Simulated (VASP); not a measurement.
# Ba₃Cr₂O₈: which moments are parallel?

Ba₃Cr₂O₈ in the trigonal space group R3̄m. Collinear spins, PBE+U in VASP. Red arrows stand for moments up, blue ones for moments down; the arrows' direction in space is only a way to draw them. Other atoms are drawn small. Thin lines mark a cell that repeats in the calculation.

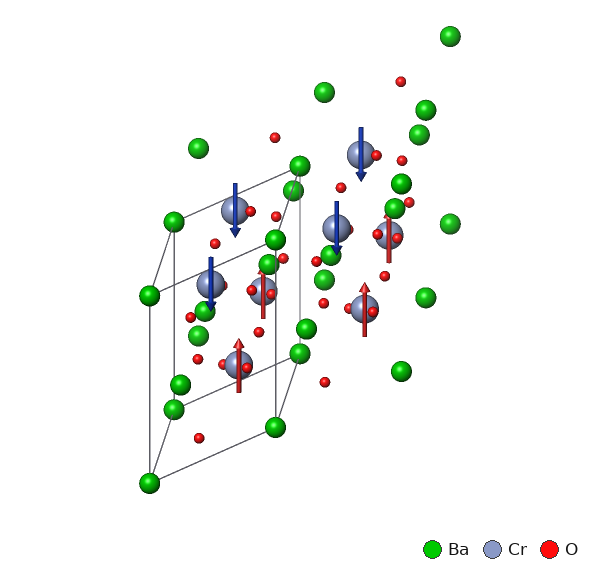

The Cr atoms carry 1.15 μB each, as VASP attributes them to the atoms. Counted once each, as many moments point up as down, so the order is antiferromagnetic; the picture shows some atoms more than once. Seen from any one Cr atom, the one Cr at 3.98 Å is antiparallel; all three Cr at 4.58 Å are antiparallel; all six Cr at 5.74 Å are parallel. One run doesn't tell whether another order has a lower energy.

Measured cost: 7.1 min on 4 MPI ranks of AMD EPYC 7R43 (Zen 3), shared host (VASP, SCF, PBE+U, spin-polarised, Ba3Cr2O8, 13 atoms, k-mesh 6×6×6, cutoff 480 eV).
